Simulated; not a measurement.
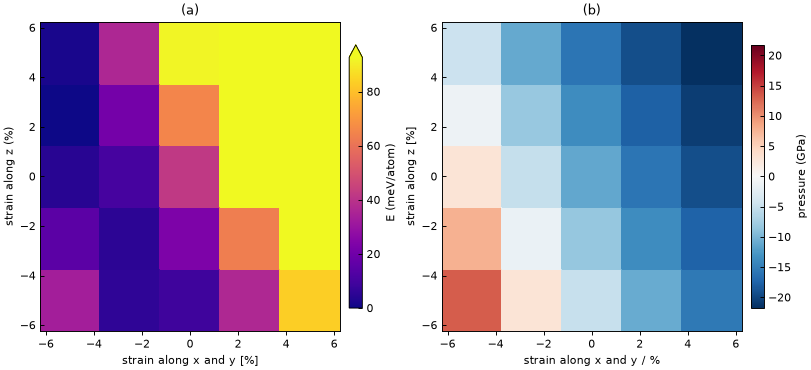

BiF3 (Fm-3m, No. 225; 4 atoms in the cell). The cell is strained homogeneously, by one strain along x and y and another along z, with fractional coordinates fixed (x, y and z along the cube axes). The first coordinate is: strain along x and y; the second: strain along z. The grid has 5 × 5 points. Energies are in meV/atom, from the lowest grid point. The reference cell is the one listed in the database, not relaxed at this level. All numbers below come from DFT LDA, scalar-relativistic, plane waves, PAW. Settings: cutoff 420 eV, k-mesh 8×8×8, gaussian smearing 0.05 eV, no spin polarisation.

Panel (a) is the energy; panel (b) is the computed pressure, in GPa.

In the figure: one coloured cell a grid point, one colour for all values above the top of the scale.

How does the pressure vary over the map, and what is it at the lowest grid point?

It runs from −21.8 GPa at strain along x and y = 5.0 %, strain along z = 5.0 % to 13.2 GPa at strain along x and y = −5.0 %, strain along z = −5.0 %. At the lowest grid point, strain along x and y = −5.0 %, strain along z = 2.5 %, it is −1.1 GPa. That point lies on the edge of the scan.
